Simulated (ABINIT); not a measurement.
# Beyond one shot: KIO3 (R3), part 3 of 3

How far does self-consistency move the gap of KIO3 (R3)?

ABINIT 10.8.3; PBEsol and many-body steps on it, plane waves. Known limits of the many-body steps: not at the basis limit; no spin-orbit coupling; coarse k mesh.

So far. Step 11 (evGW, cycle 1): Against G0W0 in ABINIT (2×2×2 mesh, 78 bands, screening to 106.1 eV, Godby-Needs plasmon pole), the gap moves by +0.574 eV. Step 14 (evGW, cycle 2): Against the cycle before, the gap moves by +0.044 eV.

### Step 15. Screening, 2×2×2 mesh, 78 bands, screening to 106.1 eV

This step: RPA screening on PBEsol, plane waves, norm-conserving pseudopotentials.

Input file run.abi:

```
acell 3*1.0 Angstrom
rprim 
  3.155098949409 1.821597227778 2.678999402088
  -3.155098949409 1.821597227778 2.678999402088
  0.000000000000 -3.643194455506 2.678999402123
ntypat 3
znucl 19 53 8
natom 5
typat 1 2 3 3 3
xred 
  0.505789000000 0.505789000000 0.505789000000
  0.004742000000 0.004742000000 0.004742000000
  0.599984000000 0.035378000000 0.057337000000
  0.035378000000 0.057337000000 0.599984000000
  0.057337000000 0.599984000000 0.035378000000
pp_dirpath "pseudos"
pseudos "K.upf, I.upf, O.upf"
ecut 36
ngkpt 2 2 2
nshiftk 1
shiftk 0 0 0
kptopt 1
chksymbreak 0
istwfk *1
occopt 1
irdwfk 1
optdriver 3
nband 78
ecuteps 3.9
inclvkb 2
awtr 1
symchi 1
gwcalctyp 10
mbpt_sciss 2.413 eV
nqptdm 1
qptdm 
  0 0 0
indata_prefix "in"
outdata_prefix "out"
tmpdata_prefix "tmp"
```

The run is started by

```console
$ OMP_NUM_THREADS=1 mpirun -n 4 abinit run.abi > log
```

Numbers of over 12 decimals in the logs are rounded to 6 here.

Output:

```text
.Version 10.8.3 of ABINIT. v10.8.2 released Aug 2026.

 Symmetries : space group R3 (#146); Bravais hR (rhombohedral)
[... echo of the input left out ...]
== DATASET  1 ==================================================================
-   mpi_nproc: 4, omp_nthreads: 1 (-1 if OMP is not activated)

--- !DatasetInfo
iteration_state: {dtset: 1, }
dimensions: {natom: 5, nkpt: 4, mband: 78, nsppol: 1, nspinor: 1, nspden: 1, mpw: 6433, }
cutoff_energies: {ecut:  36.0, pawecutdg:  -1.0, }
[...]
[... chi0 elements left out ...]
 For q-point:  0.000010 0.000020 0.000030
  dielectric constant =   3.4000
  dielectric constant without local fields =   3.8791

  Average fulfillment of the sum rule on Im[epsilon] for q-point    1 :     54.16  [%]
[... wings left out ...]
== END DATASET(S) ==============================================================
================================================================================

 -outvars: echo values of variables after computation  --------
           etotal      0.0000000000E+00
            nband          78
             nkpt           4
          spgroup         146
 [... the other variables as echoed above ...]

 Calculation completed.
```

It took 8.1 s on 4 MPI ranks of Arm Neoverse V1, shared host; peak memory 0.67 GiB.

Numbers from this step:

| Property | Result |
| --- | --- |
| ε∞ with local fields, on this mesh, along the program's q direction | 3.4 |
| the same without local fields | 3.879 |
| plasma frequency | 22.53 eV |
| plane waves in the screening matrix | 251 |

This screening uses the functional's bands under a rigid shift, the mean opening of the cycle before.

### Step 16. Screening, 2×2×2 mesh, 78 bands, screening to 106.1 eV

This step: RPA screening on PBEsol from quasiparticle energies, plane waves, norm-conserving pseudopotentials.

Changes to run.abi since step 15:

```diff
@@ -32,7 +32,9 @@
 symchi 1
+irdqps 1
 gwcalctyp 10
-mbpt_sciss 2.413 eV
-nqptdm 1
+nqptdm 3
 qptdm 
-  0 0 0
+  0.5000000000 0.0000000000 0.0000000000
+  0.5000000000 0.5000000000 0.0000000000
+  0.5000000000 0.5000000000 0.5000000000
 indata_prefix "in"
```

Input file mrgscr.stdin:

```
2
merged
q0_SCR
out_SCR
1
```

The run is started by

```console
$ OMP_NUM_THREADS=1 mpirun -n 4 abinit run.abi > log; mrgscr < mrgscr.stdin
```

Output:

```text
.Version 10.8.3 of ABINIT. v10.8.2 released Aug 2026.

 Symmetries : space group R3 (#146); Bravais hR (rhombohedral)
[... echo of the input left out ...]
== DATASET  1 ==================================================================
-   mpi_nproc: 4, omp_nthreads: 1 (-1 if OMP is not activated)

--- !DatasetInfo
iteration_state: {dtset: 1, }
dimensions: {natom: 5, nkpt: 4, mband: 78, nsppol: 1, nspinor: 1, nspden: 1, mpw: 6433, }
cutoff_energies: {ecut:  36.0, pawecutdg:  -1.0, }
[...]
q-point number  1        q = ( 0.500000, 0.000000, 0.000000) [r.l.u.]
--------------------------------------------------------------------------------
[... chi0 elements left out ...]
  Average fulfillment of the sum rule on Im[epsilon] for q-point    2 :     61.86  [%]

--------------------------------------------------------------------------------
  q-point number  2        q = ( 0.500000, 0.500000, 0.000000) [r.l.u.]
--------------------------------------------------------------------------------
[... chi0 elements left out ...]
  Average fulfillment of the sum rule on Im[epsilon] for q-point    3 :     59.08  [%]

 [... 1 further q-points ...]
```

Elapsed: 5.8 s, on 4 MPI ranks; peak memory 0.47 GiB; 23 s of CPU time.

Numbers from this step:

- plasma frequency: 22.53 eV
- plane waves in the screening matrix: 251

This screening reads the quasiparticle levels of the cycle before.

### Step 17. evGW, cycle 3

This step: evGW on PBEsol, plane waves, norm-conserving pseudopotentials.

Changes to run.abi since step 16:

```diff
@@ -26,12 +26,10 @@
 irdwfk 1
-optdriver 3
+optdriver 4
 nband 78
-ecuteps 3.9
-inclvkb 2
-awtr 1
-symchi 1
-irdqps 1
 gwcalctyp 10
-nqptdm 3
-qptdm 
+ecutsigx 36
+symsigma 1
+nkptgw 4
+kptgw 
+  0.0000000000 0.0000000000 0.0000000000
   0.5000000000 0.0000000000 0.0000000000
@@ -39,2 +37,11 @@
   0.5000000000 0.5000000000 0.5000000000
+bdgw 
+  9 21
+  9 21
+  9 21
+  9 21
+ecuteps 3.9
+irdscr 1
+ppmodel 1
+irdqps 1
 indata_prefix "in"
```

The run is started by

```console
$ OMP_NUM_THREADS=1 mpirun -n 4 abinit run.abi > log
```

Output:

```text
.Version 10.8.3 of ABINIT. v10.8.2 released Aug 2026.

 Symmetries : space group R3 (#146); Bravais hR (rhombohedral)
[... echo of the input left out ...]
== DATASET  1 ==================================================================
-   mpi_nproc: 4, omp_nthreads: 1 (-1 if OMP is not activated)

--- !DatasetInfo
iteration_state: {dtset: 1, }
dimensions: {natom: 5, nkpt: 4, mband: 78, nsppol: 1, nspinor: 1, nspden: 1, mpw: 6433, }
cutoff_energies: {ecut:  36.0, pawecutdg:  -1.0, }
[...]
.  kptgw no:  2; Maximum DeltaE = (  -0.004   0.000) for band index:  1
.  kptgw no:  3; Maximum DeltaE = (  -0.005   0.000) for band index:  1
.  kptgw no:  4; Maximum DeltaE = (  -0.003  -0.000) for band index:  4

== END DATASET(S) ==============================================================
================================================================================

 -outvars: echo values of variables after computation  --------
           etotal      0.0000000000E+00
            nband          78
             nkpt           4
          spgroup         146
 [... the other variables as echoed above ...]

 Calculation completed.
```

Elapsed: 26 s, on 4 MPI ranks; peak memory 0.91 GiB; 1.7 min of CPU time.

This step gave:

| Item | Value |
| --- | --- |
| quasiparticle gap on the mesh | 4.819 eV |
| gap of the density functional on the mesh | 2.457 eV |
| k of the valence top | 0.5, 0.5, 0.5 |
| k of the conduction bottom | 0.5, 0.5, 0.5 |
| least direct quasiparticle gap on the computed points | 4.819 eV |

Against the cycle before, the gap moves by +0.006 eV.

### Step 18. Side by side

Times are wall times on 4 MPI ranks of Arm Neoverse V1, shared host, good to a factor of about two. A run's time includes the screening step that it read.

| run | mesh | bands | screening cutoff (eV) | DFT gap (eV) | gap on the mesh (eV) | direct (eV) | ε∞ used | time |
| --- | --- | --- | --- | --- | --- | --- | --- | --- |
| G0W0 | 2×2×2 | 78 | 106.1 | 2.457 | 4.195 | 4.195 | 4.29 | 17 s |
| evGW0, cycle 1 | 2×2×2 | 78 | 106.1 | 2.457 | 4.612 | 4.612 | 4.29 | 37 s |
| evGW0, cycle 2 | 2×2×2 | 78 | 106.1 | 2.457 | 4.379 | 4.379 | 4.29 | 37 s |
| evGW0, cycle 3 | 2×2×2 | 78 | 106.1 | 2.457 | 4.403 | 4.403 | 4.29 | 38 s |
| evGW0, cycle 4 | 2×2×2 | 78 | 106.1 | 2.457 | 4.401 | 4.401 | 4.29 | 37 s |
| evGW, cycle 1 | 2×2×2 | 78 | 106.1 | 2.457 | 4.769 | 4.769 | 3.53 | 40 s |
| evGW, cycle 2 | 2×2×2 | 78 | 106.1 | 2.457 | 4.813 | 4.813 | 3.41 | 40 s |
| evGW, cycle 3 | 2×2×2 | 78 | 106.1 | 2.457 | 4.819 | 4.819 | 3.40 | 40 s |

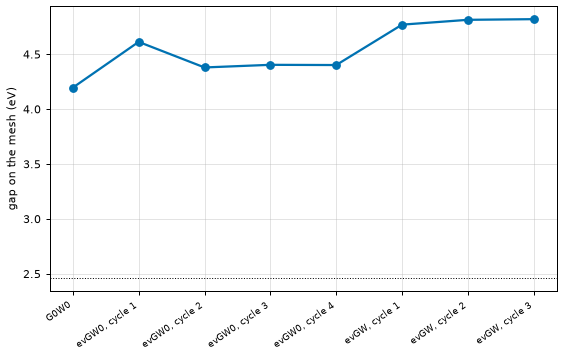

The gap through the cycles; the dotted line is the starting gap.

### Step 19. Outcome

* G0W0: 4.195 eV
* evGW0, cycle 1: 4.612 eV
* evGW0, cycle 2: 4.379 eV
* evGW0, cycle 3: 4.403 eV
* evGW0, cycle 4: 4.401 eV
* evGW, cycle 1: 4.769 eV
* evGW, cycle 2: 4.813 eV
* evGW, cycle 3: 4.819 eV
* known limits: not at the basis limit; no spin-orbit coupling; coarse k mesh

**Reading.** Only the bands that the input lists are updated; the others, empty or deep, keep the functional's energies or take a rigid shift. The evGW loop starts from the last levels of evGW0, so its cycles and time come on top of those. evGW0 ends at 4.40 eV, +0.21 eV from G0W0, after 4 cycles that took 1.8 min beside the first screening; the last moved the gap by 0.002 eV. evGW ends at 4.82 eV, +0.62 eV from G0W0, after 3 cycles that took 2 min beside the first screening; the last moved the gap by 0.006 eV. The first cycle of evGW0 takes the full correction, without the factor Z, so it overshoots the one-shot value. Bands and cutoff are finite, so the gap is not at the basis limit. The miss can reach some tenths of an eV and take either sign; the mesh is an error of its own. The 2×2×2 mesh is coarse for this cell, which bears on the long-range parts of exchange and screening. In the updated screening the q = 0 part is built from Kohn-Sham bands under a rigid shift, the other q from the quasiparticle levels. The many-body steps are scalar-relativistic: spin-orbit coupling is not in them.

[Paths, hosts, dates, memory and timing lines, banners, echoed tables and standing remarks are left out of the program output.]

[Logs are printed without paths, hosts, clocks, repeated set-up lines and the standing remarks that a program may print on its own settings, such as how far it seeks lower states.]

[Runs of the session that timed out or met a known fault of the program may be left out.]

[Hosts, paths, dates, database ids (printed as entryN), source tags and the programs' standing remarks are cut or masked in the printed files.]

[G0W0 gaps are taken among the corrected bands and points alone; a level outside them can change the order at an edge.]

[Where the unnamed code stands beside ABINIT at settings called matched, ABINIT's density can come from a denser mesh and the files from another edition; pairs whose starting gaps differed by over 0.03 eV were left out, so agreement reads better than it is.]
